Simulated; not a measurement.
**GeH₁₂O₄Si₄: one molecule under many settings**

Aim: run GeH₁₂O₄Si₄ under a spread of inputs, and see what each costs and gives.

Program: an electronic-structure code, Gaussian basis. Level of theory: the settings change from run to run. These are calculated values, not measurements.

## (1) The geometry

The structure was relaxed beforehand with PBE0-D4 in a triple-zeta def2 set.

SMILES `[SiH3][O][Ge]([O][SiH3])([O][SiH3])[O][SiH3]`, 21 atoms, charge 0, spin multiplicity 1.

Atoms are counted from 1 here; the program's logs count them from 0.

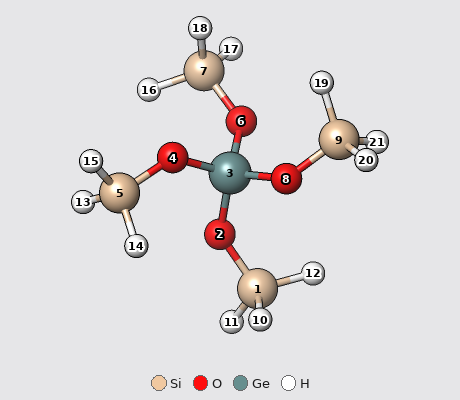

The geometry (silicon light orange, oxygen red, germanium teal, hydrogen white); atoms are numbered from 1 in the order of the file.

## (2) B3LYP/def2-TZVP

Set apart from the defaults: atoms shaken by 0.08 Å.

in.yaml

```yaml
crystal:
  periodic: [false, false, false]
  atoms:
    - {symbol: Si, position_ang: [-0.114685, -2.859086, 1.445284]}
    - {symbol: O, position_ang: [0.608435, -1.165813, 1.029693]}
    - {symbol: Ge, position_ang: [0.026745, -0.006564, -0.049435]}
    - {symbol: O, position_ang: [1.375929, 0.486300, -0.996598]}
    - {symbol: Si, position_ang: [2.883032, 0.196963, -1.229638]}
    - {symbol: O, position_ang: [-0.624017, 1.264191, 0.947773]}
    - {symbol: Si, position_ang: [-0.209407, 2.911506, 1.272187]}
    - {symbol: O, position_ang: [-1.304028, -0.713393, -1.041765]}
    - {symbol: Si, position_ang: [-2.672050, -0.077425, -1.504924]}
    - {symbol: H, position_ang: [0.311831, -3.748172, 0.320108]}
    - {symbol: H, position_ang: [0.768860, -3.277317, 2.678617]}
    - {symbol: H, position_ang: [-1.470223, -2.829788, 1.968044]}
    - {symbol: H, position_ang: [3.752292, 0.312627, 0.098438]}
    - {symbol: H, position_ang: [2.708861, -1.275025, -1.479171]}
    - {symbol: H, position_ang: [3.361969, 0.965002, -2.370922]}
    - {symbol: H, position_ang: [1.329695, 2.987079, 1.779842]}
    - {symbol: H, position_ang: [-1.104216, 3.404093, 2.233497]}
    - {symbol: H, position_ang: [-0.181981, 3.672154, 0.020519]}
    - {symbol: H, position_ang: [-2.657104, 1.104060, -1.858978]}
    - {symbol: H, position_ang: [-3.200127, -1.299977, -2.678919]}
    - {symbol: H, position_ang: [-3.673229, -0.257612, -0.452594]}
basis:
  gaussian: {orbitals: def2-TZVP}
hamiltonian: {xc: {name: B3LYP}}
```

The run is started by

```bash
$ dft run in.yaml --threads 4 --pin off --events-out ev --progress --plain --max-ram 66560MiB --backend cuda --devices 0, --max-vram 37GiB
```

The program printed:

```text
Functional definition: B3LYP
  name "B3LYP"
  cite "Stephens, Devlin, Chabalowski & Frisch, J. Phys. Chem. 98, 11623 (1994) doi:10.1021/j100096a001"
  cite "Becke, Phys. Rev. A 38, 3098 (1988) doi:10.1103/PhysRevA.38.3098"
  cite "Lee, Yang & Parr, Phys. Rev. B 37, 785 (1988) doi:10.1103/PhysRevB.37.785"
  cite "Vosko, Wilk & Nusair, Can. J. Phys. 58, 1200 (1980) doi:10.1139/p80-159"
  parameter a0 = 0.2
  parameter ax = 0.72
  parameter ac = 0.81
  exchange = (1 - a0 - ax)*slater_x + ax*b88_x + a0*exact_x
  correlation = (1 - ac)*vwn_rpa_c + ac*lyp_c
2565 factors; their error is unknown
mean field evaluation 1: about -96405.2267 eV, gradient 1.1e2 eV
mean field evaluation 2: about -96356.9122 eV, gradient 2.0e2 eV
mean field evaluation 4: about -96423.9505 eV, gradient 1.6e1 eV
mean field evaluation 8: about -96424.3694 eV, gradient 3.0e-1 eV
mean field evaluation 16: about -96424.6948 eV, gradient 2.0e-4 eV
mean field -96424.69476551 eV, -3543.5421736270 hartree, gradient 3.4e-5 eV, S^2 0.000000; 0 other end points of the search recorded, 0 dependent functions left out
reference -96424.69522599 eV, -3543.5421905492 hartree; 66, 66 occupied and 326, 326 virtual orbitals, 2565 factors
Total energy: -96424.69522599 eV, -3543.5421905492 hartree
```

It took 16 s on 1 × H100 (card shared with other runs) with 4 threads of AMD EPYC 7R13, shared host; peak host memory 0.92 GiB.

## (3) wB97/ANO-RCC-VTZP

Options: atoms shaken by 0.15 Å, finite nuclei, high accuracy.

in.yaml

```yaml
crystal:
  periodic: [false, false, false]
  atoms:
    - {symbol: Si, position_ang: [0.232526, -2.776199, 1.460995]}
    - {symbol: O, position_ang: [0.707687, -1.436774, 1.201085]}
    - {symbol: Ge, position_ang: [0.048194, 0.140359, -0.058555]}
    - {symbol: O, position_ang: [1.324725, 0.300978, -0.764768]}
    - {symbol: Si, position_ang: [3.093138, 0.113765, -1.005614]}
    - {symbol: O, position_ang: [-0.743571, 1.373222, 0.884831]}
    - {symbol: Si, position_ang: [-0.310304, 2.824305, 1.416304]}
    - {symbol: O, position_ang: [-1.398598, -0.635499, -0.934846]}
    - {symbol: Si, position_ang: [-2.877725, -0.178679, -1.551591]}
    - {symbol: H, position_ang: [0.152073, -3.467710, 0.252200]}
    - {symbol: H, position_ang: [0.646091, -3.035818, 2.576308]}
    - {symbol: H, position_ang: [-1.586236, -2.831653, 1.590836]}
    - {symbol: H, position_ang: [3.611266, 0.177800, 0.065016]}
    - {symbol: H, position_ang: [2.828268, -1.452438, -1.629526]}
    - {symbol: H, position_ang: [3.639958, 0.714697, -2.612699]}
    - {symbol: H, position_ang: [1.379273, 3.026862, 1.833637]}
    - {symbol: H, position_ang: [-1.216501, 3.506120, 2.271460]}
    - {symbol: H, position_ang: [-0.529314, 3.519976, -0.065393]}
    - {symbol: H, position_ang: [-2.720383, 1.157718, -2.017096]}
    - {symbol: H, position_ang: [-3.222704, -1.354786, -2.868206]}
    - {symbol: H, position_ang: [-3.868073, -0.376266, 0.056674]}
basis:
  gaussian: {orbitals: ANO-RCC-VTZP, nuclear_model: gaussian}
hamiltonian: {xc: {name: wB97}}
accuracy: high
output: {forces: true}
```

Launched as before.

The program printed, shortened:

```text
Functional definition: wB97
  name "wB97"
  cite "Chai & Head-Gordon, J. Chem. Phys. 128, 084106 (2008) doi:10.1063/1.2834918"
  cite "Becke, J. Chem. Phys. 107, 8554 (1997) doi:10.1063/1.475007"
[...]
  # The coefficients of nought are those of the uniform gas.
[...]
      + integral(e_c_pw_opposite_spin*poly(b97_u_opposite, 1, cos1, cos2, cos3, cos4))
9047 factors; integrals over basis functions are off by at most 4.2e-9 eV
2032 factors; integrals over basis functions are off by at most 1.8e-9 eV
[...]
mean field -97081.41174383 eV, -3567.6760774413 hartree, gradient 2.9e-8 eV, S^2 0.000000; 0 other end points of the search recorded, 0 dependent functions left out
[...]
reference -97081.41173943 eV, -3567.6760772797 hartree; 66, 66 occupied and 401, 401 virtual orbitals, 9047 factors
Total energy: -97081.41173943 eV, -3567.6760772797 hartree
Relativity: scalar
[...]
Atom 11 at    -1.586236    -2.831653     1.590836 Å, force     2.438586     0.099363     0.237058 eV/Å
Atom 12 at     3.611266     0.177800     0.065016 Å, force     4.719170     1.130755     9.000097 eV/Å
Atom 13 at     2.828268    -1.452438    -1.629526 Å, force     1.026560     2.186365     1.337623 eV/Å
Atom 14 at     3.639958     0.714697    -2.612699 Å, force    -0.878076    -0.240473     3.317871 eV/Å
Atom 15 at     1.379273     3.026862     1.833637 Å, force    -2.827028    -0.544687    -0.444811 eV/Å
Atom 16 at    -1.216501     3.506120     2.271460 Å, force    -0.589008     0.077194     1.116487 eV/Å
Atom 17 at    -0.529314     3.519976    -0.065393 Å, force     0.627566    -0.142893     1.976489 eV/Å
Atom 18 at    -2.720383     1.157718    -2.017096 Å, force    -0.370185     1.096813    -0.493470 eV/Å
Atom 19 at    -3.222704    -1.354786    -2.868206 Å, force     0.348667     2.189894     2.371186 eV/Å
Atom 20 at    -3.868073    -0.376266     0.056674 Å, force     1.239910     0.485692    -3.217282 eV/Å
Dipole moment:     1.046104     0.988857    -0.296108 e Å
```

It took 4 min on 1 × H100 (card shared with other runs) with 4 threads of AMD EPYC 7R13, shared host; peak host memory 3.5 GiB.

Largest force 17.175 eV/Å, dipole 7.06 D.

## (4) wB97X-V/x2c-TZVPPall

in.yaml

```yaml
crystal:
  periodic: [false, false, false]
  atoms:
    - {symbol: Si, position_ang: [0.023987, -2.729716, 1.488702]}
    - {symbol: O, position_ang: [0.578219, -1.232138, 1.079735]}
    - {symbol: Ge, position_ang: [-0.006325, 0.000083, 0.001736]}
    - {symbol: O, position_ang: [1.330884, 0.597660, -0.934671]}
    - {symbol: Si, position_ang: [2.865826, 0.052185, -1.186765]}
    - {symbol: O, position_ang: [-0.703958, 1.326884, 0.882080]}
    - {symbol: Si, position_ang: [-0.191735, 2.859397, 1.207825]}
    - {symbol: O, position_ang: [-1.230528, -0.692099, -1.020194]}
    - {symbol: Si, position_ang: [-2.721764, -0.179713, -1.500661]}
    - {symbol: H, position_ang: [0.261997, -3.690076, 0.381377]}
    - {symbol: H, position_ang: [0.775858, -3.155694, 2.692928]}
    - {symbol: H, position_ang: [-1.430187, -2.683849, 1.790891]}
    - {symbol: H, position_ang: [3.702196, 0.284476, 0.018074]}
    - {symbol: H, position_ang: [2.858719, -1.399609, -1.503457]}
    - {symbol: H, position_ang: [3.413837, 0.815477, -2.333063]}
    - {symbol: H, position_ang: [1.218745, 2.850252, 1.675300]}
    - {symbol: H, position_ang: [-1.072570, 3.393100, 2.273759]}
    - {symbol: H, position_ang: [-0.298037, 3.709514, -0.005055]}
    - {symbol: H, position_ang: [-2.667247, 1.234594, -1.953216]}
    - {symbol: H, position_ang: [-3.138472, -1.052585, -2.623768]}
    - {symbol: H, position_ang: [-3.694144, -0.297543, -0.384557]}
basis:
  gaussian: {orbitals: x2c-TZVPPall}
hamiltonian: {xc: {name: wB97X-V}}
output: {forces: true}
```

Launched as before.

The program printed, shortened:

```text
Functional definition: wB97X-V
  name "wB97X-V"
  cite "Mardirossian & Head-Gordon, Phys. Chem. Chem. Phys. 16, 9904 (2014) doi:10.1039/C3CP54374A"
  cite "Becke, J. Chem. Phys. 107, 8554 (1997) doi:10.1063/1.475007"
  cite "Vydrov & Van Voorhis, J. Chem. Phys. 133, 244103 (2010) doi:10.1063/1.3521275"
[...]
      + integral(e_c_pw_opposite_spin*poly(b97_u_opposite, cos0, cos1)) + vv10(b, c)
2937 factors; their error is unknown
635 factors; integrals over basis functions are off by at most 1.0e-5 eV
[...]
mean field -97077.01126072 eV, -3567.5143626697 hartree, gradient 3.2e-5 eV, S^2 0.000000; 0 other end points of the search recorded, 0 dependent functions left out
[...]
reference -97077.01125708 eV, -3567.5143625360 hartree; 66, 66 occupied and 442, 442 virtual orbitals, 2937 factors
Total energy: -97077.01125708 eV, -3567.5143625360 hartree
Relativity: scalar
[...]
Atom 11 at    -1.430187    -2.683849     1.790891 Å, force     0.046787     0.005743    -0.014927 eV/Å
Atom 12 at     3.702196     0.284476     0.018074 Å, force    -0.033967    -0.010270    -0.039298 eV/Å
Atom 13 at     2.858719    -1.399609    -1.503457 Å, force    -0.007433     0.046738     0.014492 eV/Å
Atom 14 at     3.413837     0.815477    -2.333063 Å, force    -0.021025    -0.029723     0.045389 eV/Å
Atom 15 at     1.218745     2.850252     1.675300 Å, force    -0.044855    -0.007310    -0.019374 eV/Å
Atom 16 at    -1.072570     3.393100     2.273759 Å, force     0.034290    -0.020355    -0.042307 eV/Å
Atom 17 at    -0.298037     3.709514    -0.005055 Å, force     0.006047    -0.034360     0.039713 eV/Å
Atom 18 at    -2.667247     1.234594    -1.953216 Å, force     0.005405    -0.044914     0.019778 eV/Å
Atom 19 at    -3.138472    -1.052585    -2.623768 Å, force     0.015726     0.033986     0.044430 eV/Å
Atom 20 at    -3.694144    -0.297543    -0.384557 Å, force     0.038479     0.006520    -0.035851 eV/Å
Dipole moment:     0.000055     0.000155     0.000177 e Å
```

Wall time 23 s (1 × H100 (card shared with other runs) with 4 threads of AMD EPYC 7R13, shared host); peak host memory 1.5 GiB.

Largest force 0.184 eV/Å, dipole 0.00 D.

## (5) SPW92/aug-pcseg-2

This run has atoms shaken by 0.15 Å, density fitting with def2-universal-jkfit.

in.yaml

```yaml
crystal:
  periodic: [false, false, false]
  atoms:
    - {symbol: Si, position_ang: [-0.196748, -2.599924, 1.198265]}
    - {symbol: O, position_ang: [0.565052, -1.101300, 0.990750]}
    - {symbol: Ge, position_ang: [0.098845, 0.053578, -0.194459]}
    - {symbol: O, position_ang: [1.302362, 0.367497, -1.346964]}
    - {symbol: Si, position_ang: [3.072882, -0.006513, -1.138700]}
    - {symbol: O, position_ang: [-0.891305, 1.254529, 0.931085]}
    - {symbol: Si, position_ang: [-0.111911, 2.739411, 1.282054]}
    - {symbol: O, position_ang: [-1.264574, -0.660034, -0.859930]}
    - {symbol: Si, position_ang: [-2.784994, -0.350417, -1.411392]}
    - {symbol: H, position_ang: [0.415814, -3.557691, 0.232915]}
    - {symbol: H, position_ang: [0.467280, -3.188614, 2.663131]}
    - {symbol: H, position_ang: [-1.409901, -2.850404, 1.778027]}
    - {symbol: H, position_ang: [3.670184, 0.066961, 0.082586]}
    - {symbol: H, position_ang: [2.994538, -1.433628, -1.611760]}
    - {symbol: H, position_ang: [3.512290, 0.631550, -2.333177]}
    - {symbol: H, position_ang: [1.208976, 2.960425, 1.951845]}
    - {symbol: H, position_ang: [-1.208460, 3.245540, 2.370792]}
    - {symbol: H, position_ang: [-0.127191, 3.515847, 0.285803]}
    - {symbol: H, position_ang: [-2.590649, 1.292258, -1.936530]}
    - {symbol: H, position_ang: [-3.211727, -1.122900, -2.713093]}
    - {symbol: H, position_ang: [-3.617434, -0.069660, -0.692834]}
basis:
  gaussian: {orbitals: aug-pcseg-2, fitting: {mean_field: def2-universal-jkfit}}
hamiltonian: {xc: {name: SPW92}}
output: {forces: true}
```

The command is unchanged.

The program printed, shortened:

```text
Functional definition: SPW92
  name "SPW92"
  cite "Dirac, Proc. Camb. Phil. Soc. 26, 376 (1930) doi:10.1017/S0305004100016108"
  cite "Slater, Phys. Rev. 81, 385 (1951) doi:10.1103/PhysRev.81.385"
  cite "Perdew & Wang, Phys. Rev. B 45, 13244 (1992) doi:10.1103/PhysRevB.45.13244"
[...]
1302 factors; integrals over basis functions are off by at most 1.3e0 eV
[...]
mean field -96147.17545027 eV, -3533.3435269011 hartree, gradient 1.4e-5 eV, S^2 0.000000; 0 other end points of the search recorded, 0 dependent functions left out
[...]
reference -96147.17556505 eV, -3533.3435311192 hartree; 66, 66 occupied and 653, 653 virtual orbitals, 1302 factors
Total energy: -96147.17556505 eV, -3533.3435311192 hartree
Atom 0 at    -0.196748    -2.599924     1.198265 Å, force     5.035835    -0.088952     1.817691 eV/Å
[...]
Atom 11 at    -1.409901    -2.850404     1.778027 Å, force    -3.068071     0.161181     0.186517 eV/Å
Atom 12 at     3.670184     0.066961     0.082586 Å, force     1.113415     0.641724     2.642425 eV/Å
Atom 13 at     2.994538    -1.433628    -1.611760 Å, force     0.308291    -0.015286     0.424603 eV/Å
Atom 14 at     3.512290     0.631550    -2.333177 Å, force     0.860929     1.095550    -0.630472 eV/Å
Atom 15 at     1.208976     2.960425     1.951845 Å, force     0.231778    -0.704874    -0.052905 eV/Å
Atom 16 at    -1.208460     3.245540     2.370792 Å, force     1.227518    -0.232543    -1.022024 eV/Å
Atom 17 at    -0.127191     3.515847     0.285803 Å, force    -0.025290     3.909537    -5.396112 eV/Å
Atom 18 at    -2.590649     1.292258    -1.936530 Å, force    -0.250486    -2.037686     0.287060 eV/Å
Atom 19 at    -3.211727    -1.122900    -2.713093 Å, force     0.448197     0.215709     1.221543 eV/Å
Atom 20 at    -3.617434    -0.069660    -0.692834 Å, force   -10.337104     2.428380     9.527695 eV/Å
Dipole moment:     0.462449    -0.047860    -0.314977 e Å
```

It took 12 s on 1 × H100 (card shared with other runs) with 4 threads of AMD EPYC 7R13, shared host; peak host memory 1.1 GiB.

Largest force 15.521 eV/Å, dipole 2.70 D.

## (6) PBE-QIDH/def2-mTZVPP

This run has multiplicity 3, a point charge of -1.00 e beside it, high accuracy.

in.yaml

```yaml
crystal:
  periodic: [false, false, false]
  atoms:
    - {symbol: Si, position_ang: [0.023987, -2.729716, 1.488702]}
    - {symbol: O, position_ang: [0.578219, -1.232138, 1.079735]}
    - {symbol: Ge, position_ang: [-0.006325, 0.000083, 0.001736]}
    - {symbol: O, position_ang: [1.330884, 0.597660, -0.934671]}
    - {symbol: Si, position_ang: [2.865826, 0.052185, -1.186765]}
    - {symbol: O, position_ang: [-0.703958, 1.326884, 0.882080]}
    - {symbol: Si, position_ang: [-0.191735, 2.859397, 1.207825]}
    - {symbol: O, position_ang: [-1.230528, -0.692099, -1.020194]}
    - {symbol: Si, position_ang: [-2.721764, -0.179713, -1.500661]}
    - {symbol: H, position_ang: [0.261997, -3.690076, 0.381377]}
    - {symbol: H, position_ang: [0.775858, -3.155694, 2.692928]}
    - {symbol: H, position_ang: [-1.430187, -2.683849, 1.790891]}
    - {symbol: H, position_ang: [3.702196, 0.284476, 0.018074]}
    - {symbol: H, position_ang: [2.858719, -1.399609, -1.503457]}
    - {symbol: H, position_ang: [3.413837, 0.815477, -2.333063]}
    - {symbol: H, position_ang: [1.218745, 2.850252, 1.675300]}
    - {symbol: H, position_ang: [-1.072570, 3.393100, 2.273759]}
    - {symbol: H, position_ang: [-0.298037, 3.709514, -0.005055]}
    - {symbol: H, position_ang: [-2.667247, 1.234594, -1.953216]}
    - {symbol: H, position_ang: [-3.138472, -1.052585, -2.623768]}
    - {symbol: H, position_ang: [-3.694144, -0.297543, -0.384557]}
basis:
  gaussian: {orbitals: def2-mTZVPP, point_charges: [{charge: -1.00, position_ang: [7.624, 0.504, -0.936]}]}
magnetization: {spin_polarized: true, initial_magnetization: 2}
hamiltonian: {xc: {name: PBE-QIDH}}
accuracy: high
output: {forces: true}
```

The command is unchanged.

The program printed, shortened:

```text
Functional definition: PBE-QIDH
  name "PBE-QIDH"
  cite "Brémond, Sancho-García, Pérez-Jiménez & Adamo, J. Chem. Phys. 141, 031101 (2014) doi:10.1063/1.4890314"
  cite "Perdew, Burke & Ernzerhof, Phys. Rev. Lett. 77, 3865 (1996) doi:10.1103/PhysRevLett.77.3865"
[...]
6105 factors; integrals over basis functions are off by at most 1.3e-7 eV
[...]
mean field -96350.14629647 eV, -3540.8025679205 hartree, gradient 2.0e-8 eV, S^2 2.016260; 4 other end points of the search recorded, 0 dependent functions left out
33 core orbitals not correlated: weight in the atoms' cores, before any rotation towards them, 1.000 or more for the frozen orbitals, at most 0.000 for the correlated occupied ones
reference -96350.14629893 eV, -3540.8025680110 hartree; 34, 32 occupied and 233, 235 virtual orbitals, 6105 factors
second order -45.13428031 eV of doubles, -0.00000000 eV of singles
[...]
Atom 11 at    -1.430187    -2.683849     1.790891 Å, force     0.148459    -0.096297    -0.003019 eV/Å
Atom 12 at     3.702196     0.284476     0.018074 Å, force    -0.005657     0.110966     0.608058 eV/Å
Atom 13 at     2.858719    -1.399609    -1.503457 Å, force    -0.139674     0.008653     0.401196 eV/Å
Atom 14 at     3.413837     0.815477    -2.333063 Å, force    -0.079907    -0.039087     0.361723 eV/Å
Atom 15 at     1.218745     2.850252     1.675300 Å, force    -0.167334     0.088165    -0.044643 eV/Å
Atom 16 at    -1.072570     3.393100     2.273759 Å, force     0.099767    -0.012356    -0.114895 eV/Å
Atom 17 at    -0.298037     3.709514    -0.005055 Å, force     0.022313    -0.029377     0.164014 eV/Å
Atom 18 at    -2.667247     1.234594    -1.953216 Å, force    -0.088257    -0.161914     0.016076 eV/Å
Atom 19 at    -3.138472    -1.052585    -2.623768 Å, force    -0.032171     0.118855     0.095409 eV/Å
Atom 20 at    -3.694144    -0.297543    -0.384557 Å, force     0.038994     0.026671    -0.175537 eV/Å
Dipole moment:     1.331465     0.108887    -0.379712 e Å
```

Run time: 97 s. Hardware: 1 × H100 (card shared with other runs) with 4 threads of AMD EPYC 7R13, shared host; peak host memory 5.7 GiB.

Largest force 3.730 eV/Å, dipole 6.67 D, ⟨S²⟩ 2.016.

## (7) rPW86-PBE/cc-pVDZ

Options: atoms shaken by 0.15 Å, rVV10 dispersion.

in.yaml

```yaml
crystal:
  periodic: [false, false, false]
  atoms:
    - {symbol: Si, position_ang: [0.073289, -2.676910, 1.475535]}
    - {symbol: O, position_ang: [0.413385, -1.301690, 1.239459]}
    - {symbol: Ge, position_ang: [0.056861, 0.117115, 0.117181]}
    - {symbol: O, position_ang: [1.525376, 0.650601, -0.985723]}
    - {symbol: Si, position_ang: [2.918666, 0.221519, -1.090882]}
    - {symbol: O, position_ang: [-0.780045, 1.181024, 1.056429]}
    - {symbol: Si, position_ang: [-0.146120, 2.457425, 1.293308]}
    - {symbol: O, position_ang: [-1.035578, -0.530821, -1.375653]}
    - {symbol: Si, position_ang: [-2.892108, -0.254969, -1.559518]}
    - {symbol: H, position_ang: [0.379541, -3.728436, 0.158068]}
    - {symbol: H, position_ang: [0.762503, -3.044439, 2.728578]}
    - {symbol: H, position_ang: [-1.709263, -2.560113, 1.703889]}
    - {symbol: H, position_ang: [3.670574, 0.380451, 0.062994]}
    - {symbol: H, position_ang: [2.778149, -1.316892, -1.329870]}
    - {symbol: H, position_ang: [3.386798, 0.826681, -2.392511]}
    - {symbol: H, position_ang: [1.247723, 3.061940, 1.545955]}
    - {symbol: H, position_ang: [-0.899116, 3.405374, 2.277195]}
    - {symbol: H, position_ang: [-0.406556, 3.783535, 0.395024]}
    - {symbol: H, position_ang: [-2.874575, 1.237084, -2.280783]}
    - {symbol: H, position_ang: [-3.208740, -1.155546, -2.854073]}
    - {symbol: H, position_ang: [-3.784838, 0.004596, -0.393699]}
basis:
  gaussian: {orbitals: cc-pVDZ}
hamiltonian: {xc: {name: rPW86-PBE}, dispersion: rvv10}
```

The run is started by

```bash
$ dft run in.yaml --threads 4 --pin off --events-out ev --progress --plain --max-ram 66560MiB --backend cpu
```

The program printed, shortened:

```text
Functional definition: rPW86-PBE+rVV10
  name "rPW86-PBE+rVV10"
  cite "Murray, Lee & Langreth, J. Chem. Theory Comput. 5, 2754 (2009) doi:10.1021/ct900365q"
  cite "Perdew, Burke & Ernzerhof, Phys. Rev. Lett. 77, 3865 (1996) doi:10.1103/PhysRevLett.77.3865"
  cite "Vydrov & Van Voorhis, J. Chem. Phys. 133, 244103 (2010) doi:10.1063/1.3521275"
  cite "Sabatini, Gorni & de Gironcoli, Phys. Rev. B 87, 041108(R) (2013) doi:10.1103/PhysRevB.87.041108"
  parent "pbe"
[...]
2563 factors; their error is unknown
[...]
mean field -96463.91857302 eV, -3544.9836219660 hartree, gradient 4.8e-5 eV, S^2 0.000000; 0 other end points of the search recorded, 0 dependent functions left out
reference -96463.91875214 eV, -3544.9836285486 hartree; 66, 66 occupied and 149, 149 virtual orbitals, 2563 factors
Total energy: -96463.91875214 eV, -3544.9836285486 hartree
```

It took 12 s on 4 threads of AMD EPYC 7R13, shared host; peak memory 0.65 GiB.

(Part 1 of 2 ends here.)
